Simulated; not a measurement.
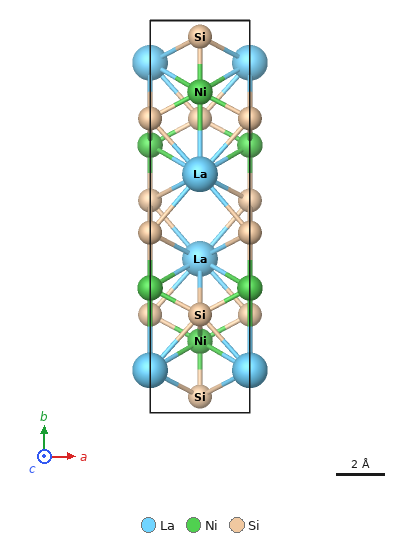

The structure as given in the input (ball-and-stick view of the cell 2 times as large as that of the calculation, set on its symmetry axes, along the c axis). An atom can appear more than once, as a periodic image.

## LaNiSi$_{2}$: geometry relaxation (part 1 of 2)

- system: LaNiSi$_{2}$ (Cmcm, 8 atoms in the cell)
- method: DFT, PBE, plane waves, PAW, no spin polarisation

The structure derives from a Materials Project entry.

## Input
```yaml
crystal:
  lattice:
    - [2.12192894, -8.33717076, 0.0]
    - [2.12192894, 8.33717076, 0.0]
    - [0.0, 0.0, 4.10343239]
  atoms:
    - { symbol: La, position: [0.89211631, 0.10788369, 0.75] }
    - { symbol: La, position: [0.10788369, 0.89211631, 0.25] }
    - { symbol: Ni, position: [0.68223298, 0.31776702, 0.75] }
    - { symbol: Ni, position: [0.31776702, 0.68223298, 0.25] }
    - { symbol: Si, position: [0.54103497, 0.45896503, 0.75] }
    - { symbol: Si, position: [0.45896503, 0.54103497, 0.25] }
    - { symbol: Si, position: [0.24990986, 0.75009014, 0.75] }
    - { symbol: Si, position: [0.75009014, 0.24990986, 0.25] }
basis:
  ecutwfc: 420
kpoints:
  mp_grid: { grid: [8, 8, 8] }
hamiltonian:
  xc: pbe
scf:
  occupations: { method: gaussian, width: 0.05 }
  mixing: { algorithm: msr1, beta: 0.7, ndim: 8 }
output:
  forces: true
  eigenvalues: true
  stress: true
relax:
  adjacent_minimum: "off"
  f_tol: 0.05
  max_steps: 80
  cell: { stress_tol: 0.05 }
  max_displacement: 0.3
```

Machine: 8 threads of Arm Neoverse V2, 24 GiB of memory available, shared host.

Launched with:
```bash
dft run input.yaml --threads 8 --pin off --max-ram 14336MiB --backend cpu --events-out ev --progress --plain --runs-dir out
```

## What the program printed
```
basis.fft_grid_basis auto: the FFT boxes are laid along the combinations [[1, 1, 0], [0, 1, 0], [0, 0, 1]] of the cell's own vectors, 4.244, 8.603 and 4.103 Å long. The dense box has 30×60×30 points. Along the cell's own vectors, as sized, it would have 60×60×30, 2.00 times as many. Of the 8 symmetry operations that the crystal satisfies within crystal.symmetry.tolerance (time reversal apart; of a slab, those that keep its plane) the dense box along the cell's own vectors carries 8, and the one as laid loses 4 of those. basis.fft_grid_basis: typed keeps the cell's own vectors: state it where this run's energies or levels are differenced outside the engine with another run's, or held beside a run that keeps those vectors.
Engine: dft, aarch64-unknown-linux-gnu
Pseudopotentials: kind: paw
Pseudopotential: La, paw, valence charge 11, recommended cutoff 420 eV (normal), La.paw
Pseudopotential: Ni, paw, valence charge 18, recommended cutoff 420 eV (normal), Ni.paw
Pseudopotential: Si, paw, valence charge 4, recommended cutoff 420 eV (normal), Si.paw
Functional definition: PBE
  parameter kappa = 0.804
  parameter beta = 0.06672455060314922
  exchange = pbe_x(kappa = kappa, mu = beta*pi^2/3)
  correlation = pbe_c(beta = beta)
Crystal: 8 atoms, lattice volume = 145.187 Å³
Basis set: ecut = 420 eV, 2821 PW (Γ), FFT grids on a1+a2, a2, a3, exchange–correlation on 60×120×60 points (8 copies of the dense FFT grid, shifted against one another)
Bands: 45, of which v1, the nominal top of the filled ones, is band 37 counted from 1 (36 counted from 0)
Symmetry: 8 space group operations
Space group: Cmcm (ITA 63), of the structure as read, at distance tolerance 5.3e-5 Å
k-points: 105 of 512
Non-local potential: La, projectors of the file, l = 0: 3, l = 1: 2, l = 2: 2, l = 3: 3
Non-local potential: Ni, projectors of the file, l = 0: 3, l = 1: 2, l = 2: 3, l = 3: 1
Non-local potential: Si, projectors of the file, l = 0: 2, l = 1: 2, l = 2: 2
PAW form: soft (Blöchl's): semilocal exchange-correlation on the pseudo side does not see the compensation charge
PAW one-centre angular grid: La, 590 points (default); XC on 64 Gauss nodes
PAW one-centre angular grid: Ni, 590 points (default); XC on 64 Gauss nodes
PAW one-centre angular grid: Si, 110 points (default); XC on 64 Gauss nodes
Initial density: superposition of atomic densities (neutral atoms: chi_scale 0, normalization atom), corrected by the library's trained network
Initial wavefunctions: pseudopotential atomic-orbital guess
Functional: x = pbe(κ = 0.804, μ = 0.2195149727645171), c = pbe(β = 0.06672455060314922)
SCF iter   1: F=—  HF=-26729.393873 eV  |F-HF|=—  |Δ(HF+E_count)|=         —  Δρ=3.44e-3  dr2=4.21e-2  ethr=1.77e-3  ⟨swp⟩=7.4  Hψ=20722  notcnv=0  defer=18
preconditioner: auto → Kerker (q_TF=auto, 2.438 Å⁻¹)  [metal: Δε(μ)=0.008 eV  Ē_g=7.937 eV  σ=0.050 eV  W_gap=0.09  n_scr=44 (ndim 8)  ℏωp=22.6 eV  f_vac=0.000  D(μ)=3.72/eV (n_scr^D=22)]
SCF iter   2: F=—  HF=-26729.397725 eV  |F-HF|=—  |Δ(HF+E_count)|=   3.85e-3  Δρ=8.56e-3  dr2=7.32e-2  ethr=5.69e-5  ⟨swp⟩=2.7  Hψ=10181  notcnv=0  defer=290
SCF iter   3: F=—  HF=-26729.395458 eV  |F-HF|=—  |Δ(HF+E_count)|=   2.27e-3  Δρ=6.83e-3  dr2=6.60e-2  ethr=5.69e-5  ⟨swp⟩=2.8  Hψ=7274  notcnv=0  defer=290
SCF iter   4: F=—  HF=-26729.390809 eV  |F-HF|=—  |Δ(HF+E_count)|=   4.65e-3  Δρ=3.16e-3  dr2=1.43e-2  ethr=5.69e-5  ⟨swp⟩=2.0  Hψ=4899  notcnv=0  defer=290
SCF iter   5: F=—  HF=-26729.389742 eV  |F-HF|=—  |Δ(HF+E_count)|=   1.07e-3  Δρ=7.66e-4  dr2=8.15e-4  ethr=1.93e-5  ⟨swp⟩=1.6  Hψ=4688  notcnv=0  defer=290
SCF iter   6: F=—  HF=-26729.389744 eV  |F-HF|=—  |Δ(HF+E_count)|=   2.07e-6  Δρ=8.78e-5  dr2=1.52e-5  ethr=1.10e-6  ⟨swp⟩=2.0  Hψ=5668  notcnv=0  defer=290
SCF iter   7: F=—  HF=-26729.389717 eV  |F-HF|=—  |Δ(HF+E_count)|=   2.70e-5  Δρ=1.59e-5  dr2=1.04e-6  ethr=2.05e-8  ⟨swp⟩=2.2  Hψ=7889  notcnv=0  defer=269
SCF iter   8: F=—  HF=-26729.389717 eV  |F-HF|=—  |Δ(HF+E_count)|=   9.76e-8  Δρ=1.57e-5  dr2=3.31e-7  ethr=1.40e-9  ⟨swp⟩=2.0  Hψ=7749  notcnv=0  defer=269
SCF iter   9: F=-26729.389717 eV  HF=-26729.389717 eV  |F-HF|=1.35e-9  |Δ(HF+E_count)|=   2.28e-8  Δρ=1.17e-6  dr2=2.02e-9  ethr=1.35e-10  ⟨swp⟩=11.0  Hψ=22456  notcnv=0
SCF 1 converged in 9 iterations: F = -26729.389717 eV  dr2 = 2.02e-9
  greatest PAW one-centre occupation: 1.000 electrons in one spin orbital (limit 2), on the Ni atom at site 3 (counted from 0), in its partial waves of l = 1
relax step   1: F+E_penalty+E_count = -26729.38971706 eV  Δ(F+E_penalty+E_count) = +0.000e0 eV  max|allowed force component| = 7.746e-2 eV/Å  Δτ_max = 0.0000 Å  P = -0.106 GPa  Ω = 145.187 Å³  (9 SCF iters, dr2 threshold 1.00e-7 eV, accepted)
Crystal: 8 atoms, lattice volume = 144.803 Å³
Basis set: ecut = 420 eV, 2829 PW (Γ), FFT grids on a1+a2, a2, a3, exchange–correlation on 60×120×60 points (8 copies of the dense FFT grid, shifted against one another)
Initial density: handed on by an earlier stage of this run
Initial wavefunctions: those handed on with the density
iter 1 solved again at ethr=1.26e-4 eV; its pass at ethr=3.10e-3 eV (dr2=9.33e-2 eV) is discarded
SCF iter   1: F=—  HF=-26729.400849 eV  |F-HF|=—  |Δ(HF+E_count)|=         —  Δρ=3.08e-3  dr2=9.69e-2  ethr=1.26e-4  ⟨swp⟩=1.9  Hψ=23563  notcnv=0
preconditioner: auto → Kerker (q_TF=auto, 2.439 Å⁻¹)  [metal: Δε(μ)=0.015 eV  Ē_g=7.909 eV  σ=0.050 eV  W_gap=0.17  n_scr=44 (ndim 8)  ℏωp=22.7 eV  f_vac=0.000  D(μ)=2.97/eV (n_scr^D=18)]
SCF iter   2: F=—  HF=-26729.398310 eV  |F-HF|=—  |Δ(HF+E_count)|=   2.54e-3  Δρ=7.93e-3  dr2=6.91e-2  ethr=1.26e-4  ⟨swp⟩=3.1  Hψ=7277  notcnv=0
SCF iter   3: F=—  HF=-26729.392705 eV  |F-HF|=—  |Δ(HF+E_count)|=   5.61e-3  Δρ=2.14e-3  dr2=2.00e-2  ethr=9.34e-5  ⟨swp⟩=2.2  Hψ=5912  notcnv=0
SCF iter   4: F=—  HF=-26729.389875 eV  |F-HF|=—  |Δ(HF+E_count)|=   2.83e-3  Δρ=7.40e-4  dr2=8.54e-4  ethr=2.70e-5  ⟨swp⟩=2.6  Hψ=7106  notcnv=0
SCF iter   5: F=—  HF=-26729.389739 eV  |F-HF|=—  |Δ(HF+E_count)|=   1.36e-4  Δρ=4.57e-4  dr2=2.80e-4  ethr=1.15e-6  ⟨swp⟩=2.0  Hψ=7839  notcnv=0
SCF iter   6: F=—  HF=-26729.389676 eV  |F-HF|=—  |Δ(HF+E_count)|=   6.29e-5  Δρ=4.80e-5  dr2=6.04e-6  ethr=3.78e-7  ⟨swp⟩=2.2  Hψ=6525  notcnv=0
SCF iter   7: F=—  HF=-26729.389675 eV  |F-HF|=—  |Δ(HF+E_count)|=   9.62e-7  Δρ=2.20e-5  dr2=7.02e-7  ethr=8.16e-9  ⟨swp⟩=2.0  Hψ=7827  notcnv=0
SCF iter   8: F=-26729.389675 eV  HF=-26729.389675 eV  |F-HF|=9.87e-8  |Δ(HF+E_count)|=   7.07e-8  Δρ=9.54e-6  dr2=1.23e-7  ethr=6.84e-10  ⟨swp⟩=9.4  Hψ=23433  notcnv=0
SCF 2 converged in 8 iterations: F = -26729.389675 eV  dr2 = 1.23e-7
relax step   2: F+E_penalty+E_count = -26729.38967474 eV  Δ(F+E_penalty+E_count) = +4.232e-5 eV  max|allowed force component| = 1.414e-1 eV/Å  Δτ_max = 0.0267 Å  P = +0.028 GPa  Ω = 144.803 Å³  energy of the carried Pulay correction = +5.439e-5 eV  (8 SCF iters, dr2 threshold 5.06e-7 eV, rejected (line search))
Crystal: 8 atoms, lattice volume = 144.975 Å³
iter 1 solved again at ethr=5.66e-5 eV; its pass at ethr=3.10e-3 eV (dr2=4.19e-2 eV) is discarded
SCF iter   1: F=—  HF=-26729.397260 eV  |F-HF|=—  |Δ(HF+E_count)|=         —  Δρ=1.97e-3  dr2=4.26e-2  ethr=5.66e-5  ⟨swp⟩=1.7  Hψ=21807  notcnv=0
preconditioner: auto → Kerker (q_TF=auto, 2.439 Å⁻¹)  [metal: Δε(μ)=0.005 eV  Ē_g=7.940 eV  σ=0.050 eV  W_gap=0.06  n_scr=44 (ndim 8)  ℏωp=22.7 eV  f_vac=0.000  D(μ)=3.46/eV (n_scr^D=18)]
SCF iter   2: F=—  HF=-26729.395787 eV  |F-HF|=—  |Δ(HF+E_count)|=   1.47e-3  Δρ=4.91e-3  dr2=2.72e-2  ethr=5.66e-5  ⟨swp⟩=2.7  Hψ=6644  notcnv=0
SCF iter   3: F=—  HF=-26729.393581 eV  |F-HF|=—  |Δ(HF+E_count)|=   2.21e-3  Δρ=1.04e-3  dr2=8.15e-3  ethr=3.67e-5  ⟨swp⟩=2.0  Hψ=5860  notcnv=0
SCF iter   4: F=—  HF=-26729.392560 eV  |F-HF|=—  |Δ(HF+E_count)|=   1.02e-3  Δρ=5.40e-4  dr2=1.11e-3  ethr=1.10e-5  ⟨swp⟩=1.5  Hψ=4807  notcnv=0
SCF iter   5: F=—  HF=-26729.392421 eV  |F-HF|=—  |Δ(HF+E_count)|=   1.39e-4  Δρ=2.02e-4  dr2=5.82e-5  ethr=1.49e-6  ⟨swp⟩=2.0  Hψ=6340  notcnv=0
SCF iter   6: F=—  HF=-26729.392381 eV  |F-HF|=—  |Δ(HF+E_count)|=   3.97e-5  Δρ=2.62e-5  dr2=4.05e-6  ethr=7.86e-8  ⟨swp⟩=2.0  Hψ=7996  notcnv=0
SCF iter   7: F=—  HF=-26729.392382 eV  |F-HF|=—  |Δ(HF+E_count)|=   6.69e-7  Δρ=5.68e-6  dr2=8.47e-8  ethr=5.47e-9  ⟨swp⟩=2.0  Hψ=7608  notcnv=0
SCF iter   8: F=—  HF=-26729.392382 eV  |F-HF|=—  |Δ(HF+E_count)|=   1.77e-9  Δρ=1.96e-6  dr2=6.43e-9  ethr=1.14e-10  ⟨swp⟩=2.1  Hψ=7900  notcnv=0
SCF iter   9: F=—  HF=-26729.392382 eV  |F-HF|=—  |Δ(HF+E_count)|=  3.02e-10  Δρ=1.09e-6  dr2=1.59e-9  ethr=8.68e-12  ⟨swp⟩=2.1  Hψ=7971  notcnv=0
SCF iter  10: F=-26729.392382 eV  HF=-26729.392382 eV  |F-HF|=3.27e-11  |Δ(HF+E_count)|=  1.60e-10  Δρ=1.41e-7  dr2=3.00e-11  ethr=1.00e-12  ⟨swp⟩=6.6  Hψ=24465  notcnv=0
SCF 3 converged in 10 iterations: F = -26729.392382 eV  dr2 = 3.00e-11
relax step   3: F+E_penalty+E_count = -26729.39238181 eV  Δ(F+E_penalty+E_count) = -2.665e-3 eV  max|allowed force component| = 2.712e-2 eV/Å  Δτ_max = 0.0084 Å  P = -0.028 GPa  Ω = 144.975 Å³  energy of the carried Pulay correction = +3.002e-5 eV  (10 SCF iters, accepted)
Crystal: 8 atoms, lattice volume = 144.902 Å³
iter 1 solved again at ethr=7.51e-7 eV; its pass at ethr=3.10e-3 eV (dr2=5.56e-4 eV) is discarded
SCF iter   1: F=—  HF=-26729.392809 eV  |F-HF|=—  |Δ(HF+E_count)|=         —  Δρ=3.41e-4  dr2=5.71e-4  ethr=7.51e-7  ⟨swp⟩=2.0  Hψ=25181  notcnv=0
preconditioner: auto → Kerker (q_TF=auto, 2.439 Å⁻¹)  [metal: Δε(μ)=0.006 eV  Ē_g=7.928 eV  σ=0.050 eV  W_gap=0.07  n_scr=44 (ndim 8)  ℏωp=22.7 eV  f_vac=0.000  D(μ)=3.04/eV (n_scr^D=18)]
SCF iter   2: F=—  HF=-26729.392828 eV  |F-HF|=—  |Δ(HF+E_count)|=   1.90e-5  Δρ=8.83e-4  dr2=7.80e-4  ethr=7.51e-7  ⟨swp⟩=2.0  Hψ=6331  notcnv=0
SCF iter   3: F=—  HF=-26729.392758 eV  |F-HF|=—  |Δ(HF+E_count)|=   6.97e-5  Δρ=1.16e-4  dr2=1.14e-4  ethr=7.51e-7  ⟨swp⟩=2.0  Hψ=6217  notcnv=0
SCF iter   4: F=—  HF=-26729.392743 eV  |F-HF|=—  |Δ(HF+E_count)|=   1.48e-5  Δρ=7.00e-5  dr2=9.56e-6  ethr=1.54e-7  ⟨swp⟩=2.3  Hψ=7903  notcnv=0
SCF iter   5: F=—  HF=-26729.392709 eV  |F-HF|=—  |Δ(HF+E_count)|=   3.43e-5  Δρ=5.01e-5  dr2=3.12e-6  ethr=1.29e-8  ⟨swp⟩=2.0  Hψ=7132  notcnv=0
SCF iter   6: F=—  HF=-26729.392709 eV  |F-HF|=—  |Δ(HF+E_count)|=   2.73e-7  Δρ=8.43e-6  dr2=1.06e-7  ethr=4.22e-9  ⟨swp⟩=1.8  Hψ=5549  notcnv=0
SCF iter   7: F=-26729.392709 eV  HF=-26729.392709 eV  |F-HF|=8.48e-10  |Δ(HF+E_count)|=   8.26e-9  Δρ=9.88e-7  dr2=2.05e-9  ethr=1.02e-10  ⟨swp⟩=7.4  Hψ=20636  notcnv=0
SCF 4 converged in 7 iterations: F = -26729.392709 eV  dr2 = 2.05e-9
relax step   4: F+E_penalty+E_count = -26729.39270870 eV  Δ(F+E_penalty+E_count) = -3.269e-4 eV  max|allowed force component| = 1.303e-3 eV/Å  Δτ_max = 0.0027 Å  P = -0.001 GPa  Ω = 144.902 Å³  energy of the carried Pulay correction = +4.034e-5 eV  (7 SCF iters, dr2 threshold 7.56e-8 eV, accepted)
Initial wavefunctions: pseudopotential atomic-orbital guess (no wavefunctions were taken with the density)
iter 1 solved again at ethr=3.36e-6 eV; its pass at ethr=3.10e-3 eV (dr2=2.49e-3 eV) is discarded
SCF iter   1: F=—  HF=-26729.392664 eV  |F-HF|=—  |Δ(HF+E_count)|=         —  Δρ=7.74e-5  dr2=1.86e-7  ethr=3.36e-6  ⟨swp⟩=3.0  Hψ=31461  notcnv=0
eigensolver tolerance schedule: the retry pair's looser diagonalisation over-reported the residual by 13356.39 of it (diagonalisation noise at an unbounded share of the residual, at the tolerance the schedule requests for it); recorded, not acted on — ethr = c·dr2/N_el stays at c = 1.0e-1
preconditioner: auto → Kerker (q_TF=auto, 2.439 Å⁻¹)  [metal: Δε(μ)=0.006 eV  Ē_g=7.929 eV  σ=0.050 eV  W_gap=0.07  n_scr=44 (ndim 8)  ℏωp=22.7 eV  f_vac=0.000  D(μ)=3.06/eV (n_scr^D=18)]
SCF iter   2: F=—  HF=-26729.392665 eV  |F-HF|=—  |Δ(HF+E_count)|=   1.07e-6  Δρ=2.43e-5  dr2=3.68e-8  ethr=2.52e-10  ⟨swp⟩=3.5  Hψ=12103  notcnv=0
SCF iter   3: F=—  HF=-26729.392669 eV  |F-HF|=—  |Δ(HF+E_count)|=   3.76e-6  Δρ=2.18e-5  dr2=5.07e-7  ethr=4.97e-11  ⟨swp⟩=2.0  Hψ=8619  notcnv=0  recentre
SCF iter   4: F=—  HF=-26729.392668 eV  |F-HF|=—  |Δ(HF+E_count)|=   3.60e-8  Δρ=1.00e-6  dr2=6.32e-10  ethr=4.97e-11  ⟨swp⟩=2.0  Hψ=8606  notcnv=0
SCF iter   5: F=—  HF=-26729.392668 eV  |F-HF|=—  |Δ(HF+E_count)|=   4.18e-9  Δρ=3.79e-7  dr2=2.34e-10  ethr=1.00e-12  ⟨swp⟩=2.0  Hψ=6312  notcnv=0
SCF iter   6: F=—  HF=-26729.392668 eV  |F-HF|=—  |Δ(HF+E_count)|=  7.28e-12  Δρ=4.23e-7  dr2=2.21e-10  ethr=1.00e-12  ⟨swp⟩=2.3  Hψ=6119  notcnv=0
SCF iter   7: F=-26729.392668 eV  HF=-26729.392668 eV  |F-HF|=2.18e-11  |Δ(HF+E_count)|=  2.18e-11  Δρ=1.43e-7  dr2=2.72e-11  ethr=1.00e-12  ⟨swp⟩=4.5  Hψ=19085  notcnv=0
SCF 5 converged in 7 iterations: F = -26729.392668 eV  dr2 = 2.72e-11
relax step   5: F+E_penalty+E_count = -26729.39266850 eV  Δ(F+E_penalty+E_count) = +4.021e-5 eV  max|allowed force component| = 1.302e-3 eV/Å  Δτ_max = 0.0000 Å  P = -0.001 GPa  Ω = 144.902 Å³  stress off target by 5.89e-3 GPa  SCF on the basis re-selected at this cell (its energy is not comparable with the rows above)  (7 SCF iters)
```

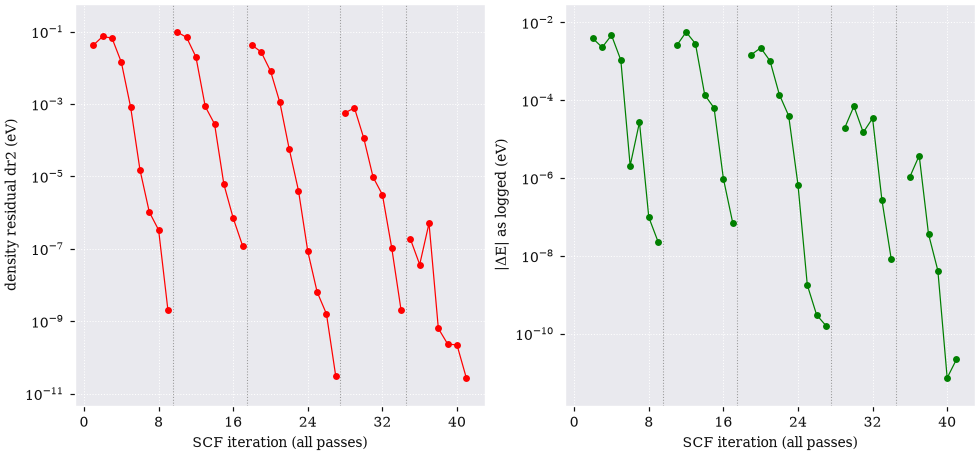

Convergence of the self-consistent field: density residual dr2 and size of the energy change against the SCF iteration. The dotted lines part the SCF passes of the relaxation: geometry steps, rejected trials and re-solves on a re-selected basis. The 5 passes take 7 to 10 iterations each, 41 in all.

Run time: the run behind this (8 atoms in its input) took 32 s of wall time on 8 threads of Arm Neoverse V2. The machine was shared, so the time is rough. The program was a development build.
